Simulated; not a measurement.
# ZrPbO3: geometry relaxation (part 1 of 2)

The run: geometry relaxation of ZrPbO3 (Pm-3m, 5 atoms in the cell). Method and program: DFT PBEsol, scalar-relativistic, plane waves, PAW, no spin polarisation.

The structure derives from a Materials Project entry. It belongs to a series of runs on one base structure; here: relaxed at 8 GPa.

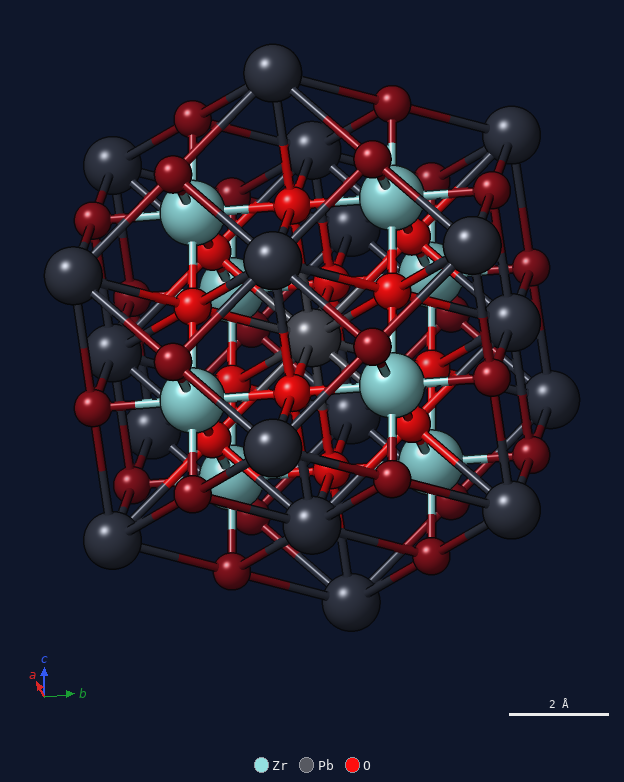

The input geometry (ball-and-stick view of the cell of the calculation, seen at an oblique angle; neighbours outside the cell are drawn fainter).

Input
```yaml
crystal:
  lattice:
    - [4.1177906508, 0.0, 0.0]
    - [0.0, 4.1177906508, 0.0]
    - [0.0, 0.0, 4.1177906508]
  atoms:
    - { symbol: Zr, position: [0.0, 0.0, 0.0] }
    - { symbol: Pb, position: [0.5, 0.5, 0.5] }
    - { symbol: O, position: [0.5, 0.0, 0.0] }
    - { symbol: O, position: [0.0, 0.0, 0.5] }
    - { symbol: O, position: [0.0, 0.5, 0.0] }
basis:
  ecutwfc: 420
kpoints:
  mp_grid: { grid: [8, 8, 8] }
hamiltonian:
  xc: pbesol
scf:
  occupations: { method: fixed }
output:
  forces: true
  stress: true
  eigenvalues: true
relax:
  adjacent_minimum: "off"
  f_tol: 0.001
  max_steps: 60
  cell: { stress_tol: 0.02, p_target: 8.0 }
```

Hardware: 1 thread of AMD EPYC 7571, 32 GiB of memory available, shared host.

Command:
```bash
dft run input.yaml --threads 1 --pin off --max-ram 3072MiB --backend cpu --events-out ev --progress --plain --runs-dir out
```

Output
```
Engine: dft, x86_64-unknown-linux-gnu
Pseudopotentials: kind: paw
Pseudopotential: Zr, paw, valence charge 12, recommended cutoff 420 eV (normal), Zr.paw
Pseudopotential: Pb, paw, valence charge 14, recommended cutoff 420 eV (normal), Pb.paw
Pseudopotential: O, paw, valence charge 6, recommended cutoff 420 eV (normal), O.paw
Functional definition: PBEsol
  exchange = pbesol_x
  correlation = pbesol_c
Crystal: 5 atoms, lattice volume = 69.822 Å³
Basis set: ecut = 420 eV, 1357 PW (Γ), exchange–correlation on 60×60×60 points (8 copies of the dense FFT grid, shifted against one another)
Bands: 27, of which v1, the nominal top of the filled ones, is band 22 counted from 1 (21 counted from 0)
Symmetry: 48 space group operations
Space group: Pm-3m (ITA 221), of the structure as read, at distance tolerance 4.1e-5 Å
k-points: 35 of 512
Non-local potential: Zr, projectors of the file, l = 0: 3, l = 1: 2, l = 2: 2, l = 3: 2
Non-local potential: Pb, projectors of the file, l = 0: 2, l = 1: 2, l = 2: 2, l = 3: 2
Non-local potential: O, projectors of the file, l = 0: 2, l = 1: 2, l = 2: 1
PAW form: soft (Blöchl's): semilocal exchange-correlation on the pseudo side does not see the compensation charge
PAW frozen core: Zr, regenerated for the run's functional, and the local potential with it (the file was generated under x = pbe(κ = 0.804, μ = 0.2195149727645171), c = pbe(β = 0.06672455060314922))
PAW frozen core: Pb, regenerated for the run's functional, and the local potential with it (the file was generated under x = pbe(κ = 0.804, μ = 0.2195149727645171), c = pbe(β = 0.06672455060314922))
PAW frozen core: O, regenerated for the run's functional, and the local potential with it (the file was generated under x = pbe(κ = 0.804, μ = 0.2195149727645171), c = pbe(β = 0.06672455060314922))
PAW one-centre angular grid: Zr, 590 points (default); XC on 64 Gauss nodes
PAW one-centre angular grid: Pb, 590 points (default); XC on 64 Gauss nodes
PAW one-centre angular grid: O, 110 points (default); XC on 64 Gauss nodes
Initial density: superposition of atomic densities (neutral atoms: chi_scale 0, normalization atom), corrected by the library's trained network
Initial wavefunctions: pseudopotential atomic-orbital guess
Functional: x = pbesol(κ = 0.804, μ = 0.12345679012345678), c = pbesol(β = 0.046)
SCF iter   1: F=—  HF=-17570.845726 eV  |F-HF|=—  |Δ(HF+E_count)|=         —  Δρ=1.74e-2  dr2=1.88e-1  ethr=1.77e-3  ⟨swp⟩=4.9  Hψ=3837  notcnv=0  defer=83
preconditioner: auto → Resta (q_TF=auto, 2.526 Å⁻¹)  ε∞=4.4  [insulator: Δε(μ)=2.167 eV  Ē_g=15.714 eV  n_scr=18 (ndim 8)  ℏωp=28.8 eV  f_vac=0.000  ε∞_Penn≈4.4]
SCF iter   2: F=—  HF=-17570.804615 eV  |F-HF|=—  |Δ(HF+E_count)|=   4.11e-2  Δρ=5.19e-3  dr2=1.12e-2  ethr=4.28e-4  ⟨swp⟩=2.3  Hψ=1654  notcnv=0  defer=95
SCF iter   3: F=—  HF=-17570.801955 eV  |F-HF|=—  |Δ(HF+E_count)|=   2.66e-3  Δρ=1.23e-3  dr2=6.04e-4  ethr=2.55e-5  ⟨swp⟩=2.1  Hψ=1539  notcnv=0  defer=100
SCF iter   4: F=—  HF=-17570.801965 eV  |F-HF|=—  |Δ(HF+E_count)|=   1.01e-5  Δρ=1.73e-4  dr2=1.79e-5  ethr=1.37e-6  ⟨swp⟩=2.4  Hψ=1660  notcnv=0  defer=97
SCF iter   5: F=—  HF=-17570.801961 eV  |F-HF|=—  |Δ(HF+E_count)|=   4.03e-6  Δρ=2.26e-5  dr2=2.23e-7  ethr=4.06e-8  ⟨swp⟩=2.4  Hψ=1526  notcnv=0  defer=50
SCF iter   6: F=-17570.801961 eV  HF=-17570.801961 eV  |F-HF|=7.92e-9  |Δ(HF+E_count)|=   9.37e-8  Δρ=5.30e-6  dr2=1.21e-8  ethr=2.27e-10  ⟨swp⟩=9.9  Hψ=4649  notcnv=0
SCF 1 converged in 6 iterations: F = -17570.801961 eV  dr2 = 1.21e-8
  greatest PAW one-centre occupation: 0.996 electrons in one spin orbital (limit 2), on the Zr atom at site 0 (counted from 0), in its partial waves of l = 0
relax step   1: F+E_penalty+E_count = -17570.80196080 eV  Δ(F+E_penalty+E_count) = +0.000e0 eV  max|allowed force component| = 2.925e-29 eV/Å  Δτ_max = 0.0000 Å  P = +2.997 GPa  Ω = 69.822 Å³  (6 SCF iters, dr2 threshold 1.00e-7 eV, accepted)
Crystal: 5 atoms, lattice volume = 67.064 Å³
Initial density: handed on by an earlier stage of this run
Initial wavefunctions: those handed on with the density
iter 1 solved again at ethr=5.52e-5 eV; its pass at ethr=3.10e-3 eV (dr2=2.43e-2 eV) is discarded
SCF iter   1: F=—  HF=-17570.700358 eV  |F-HF|=—  |Δ(HF+E_count)|=         —  Δρ=5.77e-3  dr2=2.45e-2  ethr=5.52e-5  ⟨swp⟩=1.5  Hψ=4803  notcnv=0  defer=83
preconditioner: auto → Resta (q_TF=auto, 2.543 Å⁻¹)  ε∞=4.4  [insulator: Δε(μ)=2.446 eV  Ē_g=15.978 eV  n_scr=18 (ndim 8)  ℏωp=29.4 eV  f_vac=0.000  ε∞_Penn≈4.4]
SCF iter   2: F=—  HF=-17570.693616 eV  |F-HF|=—  |Δ(HF+E_count)|=   6.74e-3  Δρ=2.17e-3  dr2=4.47e-3  ethr=5.52e-5  ⟨swp⟩=2.5  Hψ=1313  notcnv=0  defer=99
SCF iter   3: F=—  HF=-17570.692299 eV  |F-HF|=—  |Δ(HF+E_count)|=   1.32e-3  Δρ=1.05e-3  dr2=1.02e-3  ethr=1.02e-5  ⟨swp⟩=2.9  Hψ=1342  notcnv=0  defer=98
SCF iter   4: F=—  HF=-17570.692021 eV  |F-HF|=—  |Δ(HF+E_count)|=   2.78e-4  Δρ=2.39e-4  dr2=2.86e-5  ethr=2.32e-6  ⟨swp⟩=2.5  Hψ=1489  notcnv=0  defer=99
SCF iter   5: F=—  HF=-17570.692011 eV  |F-HF|=—  |Δ(HF+E_count)|=   1.06e-5  Δρ=3.82e-5  dr2=8.93e-7  ethr=6.50e-8  ⟨swp⟩=2.1  Hψ=1476  notcnv=0  defer=68
SCF iter   6: F=-17570.692012 eV  HF=-17570.692012 eV  |F-HF|=9.45e-9  |Δ(HF+E_count)|=   6.56e-7  Δρ=8.50e-6  dr2=4.10e-8  ethr=1.14e-9  ⟨swp⟩=10.2  Hψ=5743  notcnv=0
SCF 2 converged in 6 iterations: F = -17570.692012 eV  dr2 = 4.10e-8
relax step   2: F+E_penalty+E_count = -17570.69201154 eV  Δ(F+E_penalty+E_count) = +1.099e-1 eV  max|allowed force component| = 1.767e-29 eV/Å  Δτ_max = 0.0000 Å  P = +11.226 GPa  Ω = 67.064 Å³  energy of the carried Pulay correction = +1.012e-2 eV  (6 SCF iters, dr2 threshold 5.00e-7 eV, accepted)
Crystal: 5 atoms, lattice volume = 68.119 Å³
iter 1 solved again at ethr=9.14e-6 eV; its pass at ethr=3.10e-3 eV (dr2=4.02e-3 eV) is discarded
SCF iter   1: F=—  HF=-17570.752217 eV  |F-HF|=—  |Δ(HF+E_count)|=         —  Δρ=2.32e-3  dr2=4.04e-3  ethr=9.14e-6  ⟨swp⟩=2.2  Hψ=4244  notcnv=0  defer=97
preconditioner: auto → Resta (q_TF=auto, 2.537 Å⁻¹)  ε∞=4.4  [insulator: Δε(μ)=2.337 eV  Ē_g=15.892 eV  n_scr=18 (ndim 8)  ℏωp=29.2 eV  f_vac=0.000  ε∞_Penn≈4.4]
SCF iter   2: F=—  HF=-17570.751121 eV  |F-HF|=—  |Δ(HF+E_count)|=   1.10e-3  Δρ=8.71e-4  dr2=7.23e-4  ethr=9.14e-6  ⟨swp⟩=2.5  Hψ=1315  notcnv=0  defer=100
SCF iter   3: F=—  HF=-17570.750913 eV  |F-HF|=—  |Δ(HF+E_count)|=   2.09e-4  Δρ=4.22e-4  dr2=1.73e-4  ethr=1.64e-6  ⟨swp⟩=2.4  Hψ=1305  notcnv=0  defer=97
SCF iter   4: F=—  HF=-17570.750853 eV  |F-HF|=—  |Δ(HF+E_count)|=   5.97e-5  Δρ=9.29e-5  dr2=4.41e-6  ethr=3.93e-7  ⟨swp⟩=2.2  Hψ=1487  notcnv=0  defer=79
SCF iter   5: F=-17570.750855 eV  HF=-17570.750854 eV  |F-HF|=8.99e-8  |Δ(HF+E_count)|=   1.23e-6  Δρ=1.48e-5  dr2=1.39e-7  ethr=1.14e-9  ⟨swp⟩=10.3  Hψ=5991  notcnv=0
SCF 3 converged in 5 iterations: F = -17570.750855 eV  dr2 = 1.39e-7
relax step   3: F+E_penalty+E_count = -17570.75085455 eV  Δ(F+E_penalty+E_count) = -5.884e-2 eV  max|allowed force component| = 5.598e-29 eV/Å  Δτ_max = 0.0000 Å  P = +7.884 GPa  Ω = 68.119 Å³  energy of the carried Pulay correction = +6.202e-3 eV  (5 SCF iters, dr2 threshold 5.00e-7 eV, accepted)
Crystal: 5 atoms, lattice volume = 68.082 Å³
iter 1 solved again at ethr=9.81e-9 eV; its pass at ethr=3.10e-3 eV (dr2=4.32e-6 eV) is discarded
SCF iter   1: F=—  HF=-17570.749167 eV  |F-HF|=—  |Δ(HF+E_count)|=         —  Δρ=7.79e-5  dr2=4.10e-6  ethr=9.81e-9  ⟨swp⟩=2.2  Hψ=3838  notcnv=0  defer=35
preconditioner: auto → Resta (q_TF=auto, 2.537 Å⁻¹)  ε∞=4.4  [insulator: Δε(μ)=2.369 eV  Ē_g=15.898 eV  n_scr=18 (ndim 8)  ℏωp=29.2 eV  f_vac=0.000  ε∞_Penn≈4.4]
SCF iter   2: F=—  HF=-17570.749152 eV  |F-HF|=—  |Δ(HF+E_count)|=   1.51e-5  Δρ=3.01e-5  dr2=7.18e-7  ethr=9.32e-9  ⟨swp⟩=2.0  Hψ=1645  notcnv=0  defer=35
SCF iter   3: F=—  HF=-17570.749152 eV  |F-HF|=—  |Δ(HF+E_count)|=   2.19e-7  Δρ=1.42e-5  dr2=1.46e-7  ethr=1.63e-9  ⟨swp⟩=2.4  Hψ=1498  notcnv=0  defer=35
SCF iter   4: F=-17570.749152 eV  HF=-17570.749152 eV  |F-HF|=6.55e-11  |Δ(HF+E_count)|=   4.16e-8  Δρ=2.77e-6  dr2=2.49e-9  ethr=7.62e-11  ⟨swp⟩=7.8  Hψ=4941  notcnv=0
SCF 4 converged in 4 iterations: F = -17570.749152 eV  dr2 = 2.49e-9
relax step   4: F+E_penalty+E_count = -17570.74915183 eV  Δ(F+E_penalty+E_count) = +1.703e-3 eV  max|allowed force component| = 2.812e-29 eV/Å  Δτ_max = 0.0000 Å  P = +7.997 GPa  Ω = 68.082 Å³  energy of the carried Pulay correction = +6.339e-3 eV  (4 SCF iters, dr2 threshold 3.35e-8 eV, accepted)
Initial wavefunctions: pseudopotential atomic-orbital guess (no wavefunctions were taken with the density)
iter 1 solved again at ethr=2.56e-8 eV; its pass at ethr=3.10e-3 eV (dr2=1.13e-5 eV) is discarded
SCF iter   1: F=—  HF=-17570.743413 eV  |F-HF|=—  |Δ(HF+E_count)|=         —  Δρ=1.98e-4  dr2=3.96e-6  ethr=2.56e-8  ⟨swp⟩=3.1  Hψ=6637  notcnv=0  defer=97
preconditioner: auto → Resta (q_TF=auto, 2.537 Å⁻¹)  ε∞=4.4  [insulator: Δε(μ)=2.368 eV  Ē_g=15.899 eV  n_scr=18 (ndim 8)  ℏωp=29.2 eV  f_vac=0.000  ε∞_Penn≈4.4]
SCF iter   2: F=—  HF=-17570.743397 eV  |F-HF|=—  |Δ(HF+E_count)|=   1.56e-5  Δρ=9.42e-5  dr2=1.26e-6  ethr=9.01e-9  ⟨swp⟩=2.0  Hψ=1645  notcnv=0  defer=84
SCF iter   3: F=—  HF=-17570.743398 eV  |F-HF|=—  |Δ(HF+E_count)|=   8.49e-7  Δρ=4.17e-5  dr2=1.45e-7  ethr=2.86e-9  ⟨swp⟩=2.0  Hψ=1176  notcnv=0  defer=85
SCF iter   4: F=—  HF=-17570.743399 eV  |F-HF|=—  |Δ(HF+E_count)|=   2.28e-7  Δρ=1.81e-6  dr2=6.45e-10  ethr=3.31e-10  ⟨swp⟩=2.0  Hψ=1500  notcnv=0  defer=84
SCF iter   5: F=—  HF=-17570.743399 eV  |F-HF|=—  |Δ(HF+E_count)|=  4.91e-10  Δρ=2.90e-7  dr2=2.28e-11  ethr=1.46e-12  ⟨swp⟩=2.5  Hψ=1634  notcnv=0  defer=84
SCF iter   6: F=-17570.743399 eV  HF=-17570.743399 eV  |F-HF|=7.28e-12  |Δ(HF+E_count)|=  7.28e-12  Δρ=3.56e-8  dr2=5.15e-13  ethr=1.00e-12  ⟨swp⟩=11.3  Hψ=5058  notcnv=0
SCF 5 converged in 6 iterations: F = -17570.743399 eV  dr2 = 5.15e-13
relax step   5: F+E_penalty+E_count = -17570.74339857 eV  Δ(F+E_penalty+E_count) = +5.753e-3 eV  max|allowed force component| = 2.299e-29 eV/Å  Δτ_max = 0.0000 Å  P = +7.858 GPa  Ω = 68.082 Å³  stress off target by 1.42e-1 GPa  SCF on the basis re-selected at this cell (its energy is not comparable with the rows above)  (6 SCF iters)
basis re-selected at this cell: Δ(F+E_penalty+E_count) = +5.753e-3 eV, ΔP = -0.139 GPa vs the last step (what re-selecting the basis moved, of the pressure what is left beyond the Pulay correction that the steps carried, after the strain that the cell walked since its last selection, with what the two solves' SCF thresholds leave and, on support functions, any second-order correction that the steps lacked; it is no measure of the basis error at this ecutwfc). This SCF's stress stands 1.42e-1 GPa from its target on what of the cell is left free (relax.cell.stress_tol is 2.00e-2 GPa) and its largest allowed force component is 2.30e-29 eV/Å (relax.f_tol is 1.00e-3 eV/Å): not within both, so this SCF does not close the relaxation
Crystal: 5 atoms, lattice volume = 68.035 Å³
iter 1 solved again at ethr=1.77e-8 eV; its pass at ethr=3.10e-3 eV (dr2=7.79e-6 eV) is discarded
SCF iter   1: F=—  HF=-17570.741296 eV  |F-HF|=—  |Δ(HF+E_count)|=         —  Δρ=9.96e-5  dr2=7.40e-6  ethr=1.77e-8  ⟨swp⟩=2.2  Hψ=3822  notcnv=0  defer=35
preconditioner: auto → Resta (q_TF=auto, 2.537 Å⁻¹)  ε∞=4.4  [insulator: Δε(μ)=2.370 eV  Ē_g=15.901 eV  n_scr=18 (ndim 8)  ℏωp=29.2 eV  f_vac=0.000  ε∞_Penn≈4.4]
SCF iter   2: F=—  HF=-17570.741276 eV  |F-HF|=—  |Δ(HF+E_count)|=   1.98e-5  Δρ=3.79e-5  dr2=1.34e-6  ethr=1.68e-8  ⟨swp⟩=2.1  Hψ=1500  notcnv=0  defer=35
SCF iter   3: F=—  HF=-17570.741276 eV  |F-HF|=—  |Δ(HF+E_count)|=   3.79e-7  Δρ=1.81e-5  dr2=3.13e-7  ethr=3.05e-9  ⟨swp⟩=2.2  Hψ=1283  notcnv=0  defer=35
SCF iter   4: F=-17570.741276 eV  HF=-17570.741276 eV  |F-HF|=1.55e-9  |Δ(HF+E_count)|=   8.47e-8  Δρ=3.96e-6  dr2=8.11e-9  ethr=1.14e-10  ⟨swp⟩=6.6  Hψ=5593  notcnv=0
SCF 6 converged in 4 iterations: F = -17570.741276 eV  dr2 = 8.11e-9
relax step   6: F+E_penalty+E_count = -17570.74127599 eV  Δ(F+E_penalty+E_count) = +2.123e-3 eV  max|allowed force component| = 1.988e-29 eV/Å  Δτ_max = 0.0000 Å  P = +7.999 GPa  Ω = 68.035 Å³  energy of the carried Pulay correction = +1.729e-4 eV  (4 SCF iters, dr2 threshold 5.02e-8 eV, accepted)
iter 1 solved again at ethr=1.04e-8 eV; its pass at ethr=3.10e-3 eV (dr2=4.55e-6 eV) is discarded
SCF iter   1: F=—  HF=-17570.741170 eV  |F-HF|=—  |Δ(HF+E_count)|=         —  Δρ=1.02e-5  dr2=1.75e-8  ethr=1.04e-8  ⟨swp⟩=3.2  Hψ=6648  notcnv=0  defer=97
preconditioner: auto → Resta (q_TF=auto, 2.537 Å⁻¹)  ε∞=4.4  [insulator: Δε(μ)=2.369 eV  Ē_g=15.902 eV  n_scr=18 (ndim 8)  ℏωp=29.2 eV  f_vac=0.000  ε∞_Penn≈4.4]
SCF iter   2: F=—  HF=-17570.741149 eV  |F-HF|=—  |Δ(HF+E_count)|=   2.05e-5  Δρ=4.06e-6  dr2=5.67e-9  ethr=3.97e-11  ⟨swp⟩=3.0  Hψ=2171  notcnv=0  defer=84
SCF iter   3: F=—  HF=-17570.741149 eV  |F-HF|=—  |Δ(HF+E_count)|=   1.01e-9  Δρ=2.31e-6  dr2=1.91e-9  ethr=1.29e-11  ⟨swp⟩=1.0  Hψ=910  notcnv=0  defer=84
SCF iter   4: F=—  HF=-17570.741149 eV  |F-HF|=—  |Δ(HF+E_count)|=  7.79e-10  Δρ=7.06e-7  dr2=2.67e-10  ethr=4.34e-12  ⟨swp⟩=2.4  Hψ=1439  notcnv=0  defer=84
SCF iter   5: F=—  HF=-17570.741149 eV  |F-HF|=—  |Δ(HF+E_count)|=  4.00e-11  Δρ=2.26e-7  dr2=2.41e-11  ethr=1.00e-12  ⟨swp⟩=2.0  Hψ=1235  notcnv=0  defer=84
SCF iter   6: F=-17570.741149 eV  HF=-17570.741149 eV  |F-HF|=7.28e-12  |Δ(HF+E_count)|=  1.82e-11  Δρ=1.12e-7  dr2=2.60e-12  ethr=1.00e-12  ⟨swp⟩=11.3  Hψ=5072  notcnv=0
SCF 7 converged in 6 iterations: F = -17570.741149 eV  dr2 = 2.60e-12
relax step   7: F+E_penalty+E_count = -17570.74114913 eV  Δ(F+E_penalty+E_count) = +1.269e-4 eV  max|allowed force component| = 2.655e-29 eV/Å  Δτ_max = 0.0000 Å  P = +7.997 GPa  Ω = 68.035 Å³  stress off target by 2.85e-3 GPa  SCF on the basis re-selected at this cell (its energy is not comparable with the rows above)  (6 SCF iters)
```

Time and hardware: the PBEsol cell relaxation behind this (5 atoms in its input) took 61 s of wall time on one thread of AMD EPYC 7571. The machine was shared with other jobs. The program was a development build.
